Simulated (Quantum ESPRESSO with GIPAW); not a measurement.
# Reading a static ⁸⁹Y powder pattern: YN

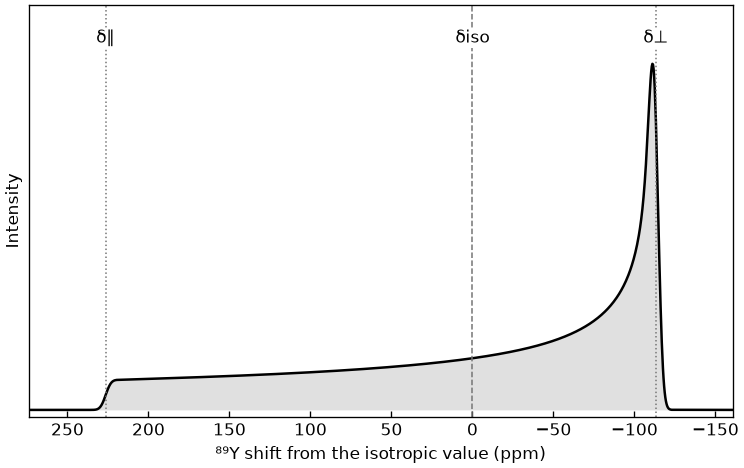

YN (space group P6₃/mmc, No. 194). GIPAW with PBEsol, as programmed for Quantum ESPRESSO, gave the shielding tensors, with the atoms as given. The plot shows what the Y site would give in a powder that doesn't spin, from the shielding tensor alone; couplings to other nuclei are left out, and 6.2 ppm of broadening is added. No reference line is used, so all values count from the isotropic shift.

Each Y atom has five N at 2.33 to 2.46 Å. Two of the three principal shifts coincide, so the pattern has one high edge at δ⊥ = −113.2 ppm, where the field lies across the unique axis, and runs out at δ∥ = 226.4 ppm, where it lies along it. Far more crystallites have the axis across the field than along it, which is why the edge at δ⊥ is the high one. The span is 339.6 ppm and the skew −1.00. Fast spinning at the magic angle would gather all this into one line at zero, the mean of the three. This is not the usual form of YN, which has the space group Fm3̄m.

Values given without a source come from calculations.

Wall times in the study that this comes from, which may hold more runs than are used here (PBEsol, YN, 4 atoms, k-mesh 10×10×7, cutoff 55 Ry), all on 4 MPI ranks of Arm Neoverse V1, shared host:

| program | run | wall time |
| --- | --- | --- |
| Quantum ESPRESSO's pw.x | SCF | 26 s |
| Quantum ESPRESSO's gipaw.x | NMR shieldings | 6.5 min |

Each time is that of one step. Some steps read the files of earlier runs, which need not all be listed here.

[This study's Quantum ESPRESSO runs used a patched development version (8.0dev).]
